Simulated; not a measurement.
**Magnetic state of TiBr3 from several starts**

Aim: find out whether TiBr3 carries moments, and which collinear order costs least.

Method: r²SCAN; plane-wave spin-polarised DFT, collinear, default PAW files, self-consistent single point.

## Step 1: Starting point

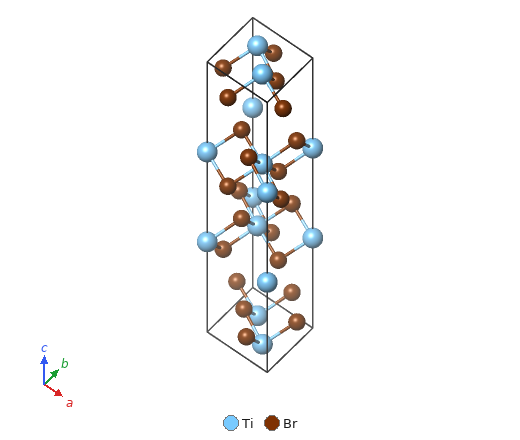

Start, viewed from a free direction; titanium blue, bromine brown. This picture shows the conventional cell, with its axes. Bonds to atoms that aren't drawn are left out. Some periodic images of atoms are drawn too.

## Step 2: Order 1, typed as ferro ++

The density is converged from the given moments; the state reached depends on that start.

All moments start parallel, the simplest order.

input.yaml

```yaml
crystal:
  lattice:
    - [3.239, 1.8700375219, 6.2106666667]
    - [-3.239, 1.8700375219, 6.2106666667]
    - [0.0, -3.7400750438, 6.2106666667]
  atoms:
    - { symbol: Ti, position: [0.3336, 0.3336, 0.3336], spin: 1.0 }
    - { symbol: Ti, position: [0.6664, 0.6664, 0.6664], spin: 1.0 }
    - { symbol: Br, position: [0.7321, 0.4279, 0.0791] }
    - { symbol: Br, position: [0.0791, 0.7321, 0.4279] }
    - { symbol: Br, position: [0.4279, 0.0791, 0.7321] }
    - { symbol: Br, position: [0.2679, 0.5721, 0.9209] }
    - { symbol: Br, position: [0.9209, 0.2679, 0.5721] }
    - { symbol: Br, position: [0.5721, 0.9209, 0.2679] }
magnetization:
  spin_polarized: true
kpoints:
  mp_grid: { grid: [4, 4, 4] }
hamiltonian:
  xc: r2scan
scf:
  occupations: { method: fermi_dirac, width: 0.02 }
  lower_state_search: "off"
checkpoint:
  write: ground.run
  compress: false
  write_wavefunctions: false
  write_every: 100000
```

Command:

```sh
> dft run input.yaml --threads 4 --pin off --max-ram 8192MiB --backend cpu --events-out ev --progress --plain --runs-dir out
```

Numbers of over 12 decimals in the logs are rounded to 6 here.

The log of the run:

```text
Engine: dft, aarch64-unknown-linux-gnu
Pseudopotentials: kind: paw
Pseudopotential: Ti, paw, valence charge 12, recommended cutoff 500 eV (meta_gga), Ti.paw
Pseudopotential: Br, paw, valence charge 7, recommended cutoff 500 eV (meta_gga), Br.paw
Functional definition: r2SCAN
  parameter k0 = 0.174
  parameter k1 = 0.065
  parameter a1 = 4.9479
  exchange = r2scan_x(k0 = k0, k1 = k1, a1 = a1)
  correlation = r2scan_c
Crystal: 8 atoms, lattice volume = 225.710 Å³
Basis set: ecut = 500 eV, 5735 PW (Γ), exchange–correlation on 216×216×216 points (64 copies of the dense FFT grid, shifted against one another)
Bands: 42, of which v1, the nominal top of the filled ones, is band 33 counted from 1 (32 counted from 0)
Symmetry: 6 space group operations
Space group: R-3 (ITA 148), of the structure as read, at distance tolerance 6.1e-5 Å
Magnetic group: BNS 148.17 (UNI 1247), of the structure as read, at distance tolerance 6.1e-5 Å
k-points: 14 of 64
Non-local potential: Ti, projectors of the file, l = 0: 3, l = 1: 2, l = 2: 3, l = 3: 1
Non-local potential: Br, projectors of the file, l = 0: 2, l = 1: 2, l = 2: 2
PAW form: soft (Blöchl's): semilocal exchange-correlation on the pseudo side does not see the compensation charge
PAW frozen core: Ti, regenerated for the run's functional (the file was generated under x = pbe(κ = 0.804, μ = 0.219515), c = pbe(β = 0.066725))
PAW frozen core: Br, regenerated for the run's functional (the file was generated under x = pbe(κ = 0.804, μ = 0.219515), c = pbe(β = 0.066725))
PAW one-centre angular grid: Ti, 590 points (default); XC on 160 Gauss nodes
PAW one-centre angular grid: Br, 302 points (default); XC on 160 Gauss nodes
Initial density: superposition of atomic densities (chi_scale 0.1, normalization cell, long waves kept (reshape's long-wave potential 0.05 eV rms))
Starting moments: Σ|m| = 2 μB on 2 of 8 sites
Initial wavefunctions: pseudopotential atomic-orbital guess
Functional: x = r2scan, c = r2scan; τ floored in thin density (d = 2e-4 eV/Å³)
SCF iter   1: F=-21767.391028 eV  HF=-21778.597096 eV  |F-HF|=1.12e1  |Δ(HF+E_count)|=         —  Δρ=2.37e-2 (↑2.37e-2 ↓2.07e-2)  dr2=1.30e1  dr2_τ=6.00e-2  dr2_m=7.71e-2  M=2.000 μB ∫|m|=2.652 μB  β_m=1.00  ethr=3.10e-3  ⟨swp⟩=10.2  Hψ=5877  notcnv=0
preconditioner: auto → Kerker (q_TF=auto, 2.223 Å⁻¹)  [metal: Δε(μ)=0.005 eV  Ē_g=7.228 eV  σ=0.020 eV  W_gap=0.07  n_scr=46 (ndim 8)  ℏωp=17.5 eV  f_vac=0.019  D(μ)=9.28/eV (n_scr^D=70)]
spin=Collinear: Kerker preconditioning applied to the charge; magnetization (m = ρ↑ − ρ↓) channel mixes plain (no charge-response kernel on spin).
SCF iter   2: F=-21775.858037 eV  HF=-21777.705397 eV  |F-HF|=1.85e0  |Δ(HF+E_count)|=   8.92e-1  Δρ=1.09e-2 (↑1.09e-2 ↓9.73e-3)  dr2=2.59e0  dr2_τ=1.88e-2  dr2_m=1.71e-2  M=2.000 μB ∫|m|=2.498 μB  β_m=0.30  ethr=3.10e-3  ⟨swp⟩=3.6  Hψ=2539  notcnv=0  defer=56  κ⁻¹=1.0e0(r=1)
SCF iter   3: F=-21776.704976 eV  HF=-21777.492880 eV  |F-HF|=7.88e-1  |Δ(HF+E_count)|=   2.13e-1  Δρ=8.25e-3 (↑8.25e-3 ↓6.35e-3)  dr2=1.19e0  dr2_τ=2.35e-3  dr2_m=1.58e-2  M=2.000 μB ∫|m|=2.440 μB  β_m=0.30  ethr=3.10e-3  ⟨swp⟩=2.0  Hψ=1485  notcnv=0  defer=56  κ⁻¹=1.8e-2(r=2)
SCF iter   4: F=-21777.244842 eV  HF=-21777.233417 eV  |F-HF|=1.14e-2  |Δ(HF+E_count)|=   2.59e-1  Δρ=3.92e-3 (↑3.92e-3 ↓3.13e-3)  dr2=1.08e-1  dr2_τ=2.45e-3  dr2_m=9.97e-3  M=2.000 μB ∫|m|=2.378 μB  β_m=0.30  ethr=1.80e-3  ⟨swp⟩=2.0  Hψ=1973  notcnv=0  defer=56  κ⁻¹=2.7e-4(r=3)
SCF iter   5: F=-21777.271432 eV  HF=-21777.252883 eV  |F-HF|=1.85e-2  |Δ(HF+E_count)|=   1.95e-2  Δρ=3.07e-3 (↑3.07e-3 ↓2.70e-3)  dr2=4.15e-2  dr2_τ=5.57e-4  dr2_m=9.31e-3  M=2.000 μB ∫|m|=2.392 μB  β_m=1.00  ethr=1.63e-4  ⟨swp⟩=2.2  Hψ=1786  notcnv=0  defer=56  κ⁻¹=2.6e-4(r=4)
SCF iter   6: F=-21777.306739 eV  HF=-21777.289110 eV  |F-HF|=1.76e-2  |Δ(HF+E_count)|=   3.62e-2  Δρ=5.35e-3 (↑5.35e-3 ↓1.46e-3)  dr2=4.67e-2  dr2_τ=1.32e-3  dr2_m=1.42e-2  M=2.000 μB ∫|m|=2.401 μB  β_m=0.30  ethr=6.29e-5  ⟨swp⟩=2.4  Hψ=2215  notcnv=0  defer=56  κ⁻¹=2.1e-5(r=5)
SCF iter   7: F=-21777.348136 eV  HF=-21777.313534 eV  |F-HF|=3.46e-2  |Δ(HF+E_count)|=   2.44e-2  Δρ=6.53e-3 (↑6.53e-3 ↓1.24e-3)  dr2=4.51e-2  dr2_τ=7.94e-4  dr2_m=2.24e-2  M=2.000 μB ∫|m|=2.389 μB  β_m=1.20  ethr=6.29e-5  ⟨swp⟩=2.0  Hψ=1413  notcnv=0  defer=56
Mixer restart at iter 7: flushing history
spin-set hold released at iteration 7 (site moments contracting): the magnetisation degrees of freedom join the quasi-Newton model from the next iteration; the mixer history was flushed
SCF iter   8: F=-21777.421444 eV  HF=-21777.368919 eV  |F-HF|=5.25e-2  |Δ(HF+E_count)|=   5.54e-2  Δρ=7.24e-3 (↑7.24e-3 ↓2.49e-3)  dr2=7.56e-2  dr2_τ=1.47e-3  dr2_m=1.22e-2  M=2.000 μB ∫|m|=2.361 μB  β_m=1.20  ethr=6.29e-5  ⟨swp⟩=2.7  Hψ=2430  notcnv=0  defer=56  κ⁻¹=1.0e0(r=1)
SCF iter   9: F=-21777.411115 eV  HF=-21777.359006 eV  |F-HF|=5.21e-2  |Δ(HF+E_count)|=   9.91e-3  Δρ=7.39e-3 (↑7.39e-3 ↓2.27e-3)  dr2=7.47e-2  dr2_τ=1.60e-3  dr2_m=1.43e-2  M=2.000 μB ∫|m|=2.369 μB  β_m=1.20  ethr=6.29e-5  ⟨swp⟩=2.0  Hψ=1443  notcnv=0  defer=58  κ⁻¹=5.4e-3(r=2)
[...]
SCF iter  11: F=-21777.474042 eV  HF=-21777.473379 eV  |F-HF|=6.64e-4  |Δ(HF+E_count)|=   1.21e-2  Δρ=8.21e-4 (↑8.21e-4 ↓4.99e-4)  dr2=1.30e-3  dr2_τ=5.17e-5  dr2_m=2.39e-4  M=2.000 μB ∫|m|=2.271 μB  β_m=1.20  ethr=1.78e-5  ⟨swp⟩=2.7  Hψ=2576  notcnv=0  defer=78  κ⁻¹=2.2e-4(r=4)
SCF iter  12: F=-21777.474076 eV  HF=-21777.473299 eV  |F-HF|=7.77e-4  |Δ(HF+E_count)|=   7.96e-5  Δρ=6.41e-4 (↑6.41e-4 ↓2.85e-4)  dr2=8.75e-4  dr2_τ=2.21e-5  dr2_m=2.18e-4  M=2.000 μB ∫|m|=2.283 μB  β_m=1.20  ethr=1.96e-6  ⟨swp⟩=2.0  Hψ=2308  notcnv=0  defer=78  κ⁻¹=1.8e-4(r=5)
SCF iter  13: F=-21777.473960 eV  HF=-21777.473268 eV  |F-HF|=6.92e-4  |Δ(HF+E_count)|=   3.11e-5  Δρ=9.12e-4 (↑9.12e-4 ↓1.62e-4)  dr2=7.68e-4  dr2_τ=3.29e-5  dr2_m=3.81e-4  M=2.000 μB ∫|m|=2.269 μB  β_m=1.20  ethr=1.33e-6  ⟨swp⟩=2.0  Hψ=2332  notcnv=0  defer=78  κ⁻¹=1.5e-4(r=6)
SCF iter  14: F=-21777.474404 eV  HF=-21777.474387 eV  |F-HF|=1.65e-5  |Δ(HF+E_count)|=   1.12e-3  Δρ=9.17e-5 (↑9.17e-5 ↓8.06e-5)  dr2=7.52e-5  dr2_τ=8.35e-7  dr2_m=1.67e-6  M=2.000 μB ∫|m|=2.275 μB  β_m=1.20  ethr=1.16e-6  ⟨swp⟩=2.0  Hψ=2308  notcnv=0  defer=78  κ⁻¹=9.5e-5(r=7)
SCF iter  15: F=-21777.474324 eV  HF=-21777.474205 eV  |F-HF|=1.19e-4  |Δ(HF+E_count)|=   1.82e-4  Δρ=3.48e-4 (↑3.48e-4 ↓4.75e-5)  dr2=1.19e-4  dr2_τ=4.31e-6  dr2_m=6.14e-5  M=2.000 μB ∫|m|=2.271 μB  β_m=1.20  ethr=1.14e-7  ⟨swp⟩=2.0  Hψ=2062  notcnv=0  defer=78  κ⁻¹=6.9e-5(r=8)
SCF iter  16: F=-21777.474385 eV  HF=-21777.474373 eV  |F-HF|=1.29e-5  |Δ(HF+E_count)|=   1.67e-4  Δρ=1.65e-4 (↑1.65e-4 ↓2.44e-5)  dr2=3.22e-5  dr2_τ=1.32e-6  dr2_m=1.52e-5  M=2.000 μB ∫|m|=2.274 μB  β_m=1.20  ethr=1.14e-7  ⟨swp⟩=2.0  Hψ=1951  notcnv=0  defer=78  κ⁻¹=1.3e-5(r=8)
SCF iter  17: F=-21777.474403 eV  HF=-21777.474402 eV  |F-HF|=2.50e-7  |Δ(HF+E_count)|=   2.98e-5  Δρ=3.70e-5 (↑3.70e-5 ↓2.10e-5)  dr2=4.94e-6  dr2_τ=1.16e-7  dr2_m=8.40e-7  M=2.000 μB ∫|m|=2.275 μB  β_m=1.20  ethr=4.87e-8  ⟨swp⟩=2.0  Hψ=1935  notcnv=0  defer=78  κ⁻¹=7.9e-6(r=8)
SCF iter  18: F=-21777.474403 eV  HF=-21777.474401 eV  |F-HF|=2.58e-6  |Δ(HF+E_count)|=   1.73e-6  Δρ=4.83e-5 (↑4.83e-5 ↓1.06e-5)  dr2=2.31e-6  dr2_τ=8.28e-8  dr2_m=9.71e-7  M=2.000 μB ∫|m|=2.275 μB  β_m=1.20  ethr=7.49e-9  ⟨swp⟩=2.0  Hψ=2010  notcnv=0  defer=78  κ⁻¹=1.4e-5(r=8)
SCF iter  19: F=-21777.474405 eV  HF=-21777.474404 eV  |F-HF|=1.54e-7  |Δ(HF+E_count)|=   3.79e-6  Δρ=4.78e-6 (↑4.42e-6 ↓4.78e-6)  dr2=2.32e-7  dr2_τ=2.27e-9  dr2_m=1.28e-9  M=2.000 μB ∫|m|=2.275 μB  β_m=1.20  ethr=3.51e-9  ⟨swp⟩=2.0  Hψ=1985  notcnv=0  defer=78  κ⁻¹=7.9e-6(r=8)
SCF iter  20: F=-21777.474405 eV  HF=-21777.474405 eV  |F-HF|=8.36e-8  |Δ(HF+E_count)|=   1.12e-7  Δρ=3.12e-6 (↑3.12e-6 ↓2.95e-6)  dr2=6.43e-8  dr2_τ=1.53e-9  dr2_m=5.60e-10  M=2.000 μB ∫|m|=2.275 μB  ethr=1.52e-10  ⟨swp⟩=2.0  Hψ=2212  notcnv=0
SCF 1 converged in 20 iterations: F = -21777.474405 eV  dr2 = 6.43e-8
  greatest PAW one-centre occupation: 1.001 electrons in one spin orbital (limit 2), on the Ti atom at site 1 (counted from 0), in its partial waves of l = 1
this state was not tested for a lower state beside it, because the mixer in use, unlike msr1, does not test its closes by its own steps (another_mixer; see scf.mixing.algorithm and scf.lower_state_search)
SCF converged after 20 iterations
Magnetization: 2.0000 μB (34.0000 up, 32.0000 down)
Absolute magnetization: 2.2732 μB (∫|ρ↑−ρ↓|, with the PAW one-centre terms)
Spin contamination: 0.0189 ħ² per cell (⟨S²⟩ above its minimum at these occupations)
Per-site moments (μB) at R_I (Å): [(0.862609, 1.065406), (0.862609, 1.065406), (-0.012460, 1.065406), (-0.012460, 1.065406), (-0.012460, 1.065406), (-0.012460, 1.065406), (-0.012460, 1.065406), (-0.012460, 1.065406)]
Free energy (F): -21777.474405 eV
Harris-Foulkes:  -21777.474405 eV  (|F-HF|=8.36e-8)
Internal energy: -21777.474404 eV  (E = F + TS)
E sigma→0 (E₀):  -21777.474405 eV
Entropy (-TS):   -0.000000 eV (-0.000 meV/atom)
Fermi energy:    5.045523 eV
--- Per-component energies (eV) ---
  E_band       = -667.931367
  E_kinetic    = 1345.147910
  E_local      = -4538.665351  (includes V_loc(G=0)·N_el)
  E_nonlocal   = 437.553697
  E_hartree    = 1705.526085
  E_xc         = -1690.304054
  E_vxc        = -951.192737  (∫ρ·V_xc dr)
  E_paw        = -15735.313180  (= ΣΔE_a)
  E_vpaw       = -423.944858  (= ΣTr[D̂ρ^β])
  E_aug_tail   = 0.000177  (compensation charges beyond the density's cutoff)
  E_vtau       = 52.121210  (kinetic-family band-sum trace: ∫τ·v_τ [+ j·A + Jᵃ·Aᵃ] dr)
  E_ewald      = -3299.963611
  E_core_change = -1.456077  (= ΣΔE_core)
  E_smearing   = -0.000000  (= −TS)
  E_closure    = -0.000000  (closes the sum)
  Σ components = -21777.474405   (vs F -21777.474405, Δ=0.00e0)
```

Wall time 22 s (4 threads of Arm Neoverse V1, shared host); peak memory 1.4 GiB; 84 s of CPU time.

Reading the cycles: dr2 is the Hartree energy of the density residual (eV), the measure of convergence; HF is the Harris–Foulkes estimate of the energy, which meets the free energy F at convergence.

Site moment by atom:

| atom | site moment (μB) |
| --- | --- |
| Ti1 | 0.863 |
| Ti2 | 0.863 |
| Br3 | -0.012 |
| Br4 | -0.012 |
| Br5 | -0.012 |
| Br6 | -0.012 |
| Br7 | -0.012 |
| Br8 | -0.012 |

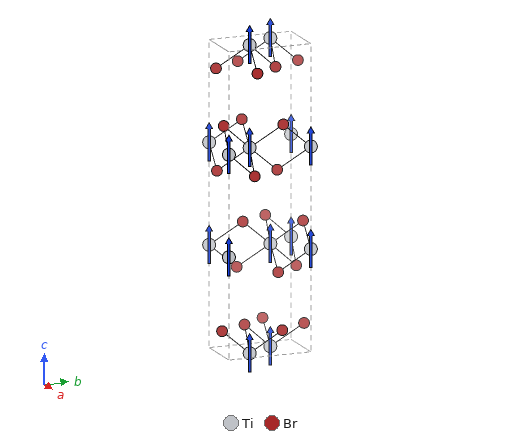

Site moment as arrows, the longest 0.863 μB. Up and down stand for the sign. Arrows give size and sign along the axis of quantisation, drawn up and down the page. Bonds to atoms that aren't drawn are left out. Some periodic images of atoms are drawn too.

The run ends ferromagnetic, with moments up to 0.863 μB.

## Step 3: Start 2: antiferro +−

Opposed moments come next; the k mesh has the same density, so that energies compare.

input.yaml, as its differences from that of step 2:

```diff
@@ -7,3 +7,3 @@
     - { symbol: Ti, position: [0.3336, 0.3336, 0.3336], spin: 1.0 }
-    - { symbol: Ti, position: [0.6664, 0.6664, 0.6664], spin: 1.0 }
+    - { symbol: Ti, position: [0.6664, 0.6664, 0.6664], spin: -1.0 }
     - { symbol: Br, position: [0.7321, 0.4279, 0.0791] }
```

The log of the run:

```text
[...]
Crystal: 8 atoms, lattice volume = 225.710 Å³
Basis set: ecut = 500 eV, 5735 PW (Γ), exchange–correlation on 216×216×216 points (64 copies of the dense FFT grid, shifted against one another)
Bands: 42, of which v1, the nominal top of the filled ones, is band 33 counted from 1 (32 counted from 0)
Symmetry: 3 space group operations
[...]
k-points: 14 of 64 (time reversal used)
[...]
Starting moments: Σ|m| = 2 μB on 2 of 8 sites
Starting magnetic order: antiferromagnet; an inversion exchanges its spin sublattices: spin-degenerate at every k-point
[...]
SCF iter   1: F=-21766.768337 eV  HF=-21778.400953 eV  |F-HF|=1.16e1  |Δ(HF+E_count)|=         —  Δρ=2.24e-2 (↑2.24e-2 ↓2.24e-2)  dr2=1.34e1  dr2_τ=5.87e-2  dr2_m=6.25e-2  M=0.000 μB ∫|m|=2.303 μB  β_m=1.00  ethr=3.10e-3  ⟨swp⟩=8.6  Hψ=5673  notcnv=0
[...]
SCF iter  19: F=-21777.443978 eV  HF=-21777.443977 eV  |F-HF|=2.81e-8  |Δ(HF+E_count)|=   3.09e-7  Δρ=2.00e-6 (↑2.00e-6 ↓2.00e-6)  dr2=4.09e-8  dr2_τ=3.68e-10  dr2_m=2.58e-9  M=-0.000 μB ∫|m|=2.133 μB  ethr=1.52e-10  ⟨swp⟩=1.0  Hψ=3015  notcnv=0
SCF 1 converged in 19 iterations: F = -21777.443978 eV  dr2 = 4.09e-8
[...]
SCF converged after 19 iterations
Magnetization: -0.0000 μB (33.0000 up, 33.0000 down)
Absolute magnetization: 2.1202 μB (∫|ρ↑−ρ↓|, with the PAW one-centre terms)
[...]
Per-site moments (μB) at R_I (Å): [(0.818318, 1.065406), (-0.818321, 1.065406), (-5.4859349223852816e-5, 1.065406), (-5.485934922412447e-5, 1.065406), (-5.4859349224028545e-5, 1.065406), (5.615975880099755e-5, 1.065406), (5.6159758801059084e-5, 1.065406), (5.6159758801021375e-5, 1.065406)]
Free energy (F): -21777.443978 eV
[...]
Internal energy: -21777.443978 eV  (E = F + TS)
E sigma→0 (E₀):  -21777.443978 eV
Entropy (-TS):   -0.000000 eV (-0.000 meV/atom)
Fermi energy:    5.036376 eV
[...]
```

The job ended after 32 s (4 threads; peak memory 1.2 GiB; 2.1 min of CPU time).

Site moment by atom:

| atom | site moment (μB) |
| --- | --- |
| Ti1 | 0.818 |
| Ti2 | -0.818 |
| Br3 | 0.000 |
| Br4 | 0.000 |
| Br5 | 0.000 |
| Br6 | 0.000 |
| Br7 | 0.000 |
| Br8 | 0.000 |

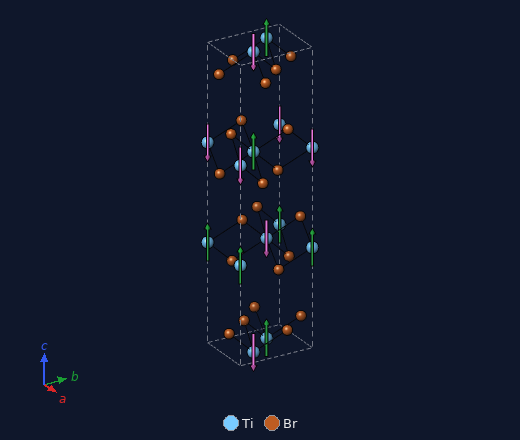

Site moment as arrows, the longest 0.818 μB. Up and down stand for the sign. Arrows give size and sign along the axis of quantisation, drawn up and down the page. The two directions have two colours. Bonds to atoms that aren't drawn are left out. Some periodic images of atoms are drawn too.

The run ends antiferromagnetic, with moments up to 0.818 μB, 3.80 meV an atom above the first run in free energy.

## Step 4: Order 3, typed as antiferro q=(0,1/2,1/2) +−−+

Wavevectors q are in fractions of the reciprocal vectors of the first cell as typed.

The cell is doubled to 16 atoms to hold this order.

input.yaml

```yaml
crystal:
  lattice:
    - [3.239, 1.8700375219, 6.2106666667]
    - [-6.478, 3.7400750438, 12.4213333334]
    - [-3.239, -1.8700375219, 12.4213333334]
  atoms:
    - { symbol: Ti, position: [0.3336, 0.0, 0.3336], spin: 1.0 }
    - { symbol: Ti, position: [0.3336, 0.5, 0.3336], spin: -1.0 }
    - { symbol: Ti, position: [0.6664, 0.0, 0.6664], spin: -1.0 }
    - { symbol: Ti, position: [0.6664, 0.5, 0.6664], spin: 1.0 }
    - { symbol: Br, position: [0.7321, 0.1744, 0.0791] }
    - { symbol: Br, position: [0.7321, 0.6744, 0.0791] }
    - { symbol: Br, position: [0.0791, 0.1521, 0.4279] }
    - { symbol: Br, position: [0.0791, 0.6521, 0.4279] }
    - { symbol: Br, position: [0.4279, 0.6735, 0.7321] }
    - { symbol: Br, position: [0.4279, 0.1735, 0.7321] }
    - { symbol: Br, position: [0.2679, 0.8256, 0.9209] }
    - { symbol: Br, position: [0.2679, 0.3256, 0.9209] }
    - { symbol: Br, position: [0.9209, 0.8479, 0.5721] }
    - { symbol: Br, position: [0.9209, 0.3479, 0.5721] }
    - { symbol: Br, position: [0.5721, 0.3265, 0.2679] }
    - { symbol: Br, position: [0.5721, 0.8265, 0.2679] }
magnetization:
  spin_polarized: true
kpoints:
  mp_grid: { grid: [4, 2, 4] }
hamiltonian:
  xc: r2scan
scf:
  occupations: { method: fermi_dirac, width: 0.02 }
  lower_state_search: "off"
checkpoint:
  write: ground.run
  compress: false
  write_wavefunctions: false
  write_every: 100000
```

The log of the run:

```text
basis.fft_grid_basis auto: the FFT boxes are laid along the combinations [[1, 0, 0], [0, 1, -1], [-1, 0, 1]] of the cell's own vectors, 7.250, 6.478 and 9.722 Å long. The dense box has 54×48×72 points. Along the cell's own vectors, as sized, it would have 54×108×96, 3.00 times as many. basis.fft_grid_basis: typed keeps the cell's own vectors: state it where this run's energies or levels are differenced outside the engine with another run's, or held beside a run that keeps those vectors.
Engine: dft, aarch64-unknown-linux-gnu
Pseudopotentials: kind: paw
[...]
SCF iter  42: F=-43554.930156 eV  HF=-43554.930188 eV  |F-HF|=3.15e-5  |Δ(HF+E_count)|=   1.15e-2  Δρ=8.48e-5 (↑8.48e-5 ↓8.48e-5)  dr2=9.32e-5  dr2_τ=3.62e-6  dr2_m=1.28e-5  M=0.000 μB ∫|m|=4.442 μB  ethr=1.90e-9  ⟨swp⟩=7.2  Hψ=9346  notcnv=0
SCF iter  43: F=-43554.930201 eV  HF=-43554.930206 eV  |F-HF|=5.68e-6  |Δ(HF+E_count)|=   1.87e-5  Δρ=2.50e-5 (↑2.50e-5 ↓2.50e-5)  dr2=1.05e-5  dr2_τ=1.19e-7  dr2_m=1.02e-6  M=0.000 μB ∫|m|=4.443 μB  ethr=1.90e-9  ⟨swp⟩=3.0  Hψ=6660  notcnv=0
```

Run time: 6.5 min. Hardware: 4 threads; peak memory 3.8 GiB.

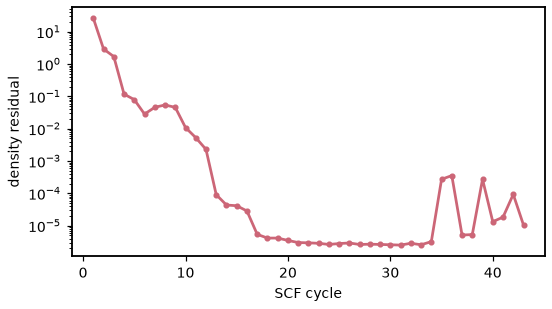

Residual by cycle in this run.

The run was cut off at its time limit.

After 43 cycles the residual stands at 1.0e-5.

(Continued in part 2 of 2.)

[Logs and program files are shortened in this print: banners, set-up blocks, solver, clock and traceback lines can be left out without a mark of their own.]

[Logs are printed without paths, hosts, clocks, repeated set-up lines and the standing remarks that a program may print on its own settings, such as how far it seeks lower states.]

[Hosts, paths, dates, database ids (printed as entryN), source tags and the programs' standing remarks are cut or masked in the printed files.]

[Where a cell is said to come from a database of computed structures, the database is the Materials Project.]
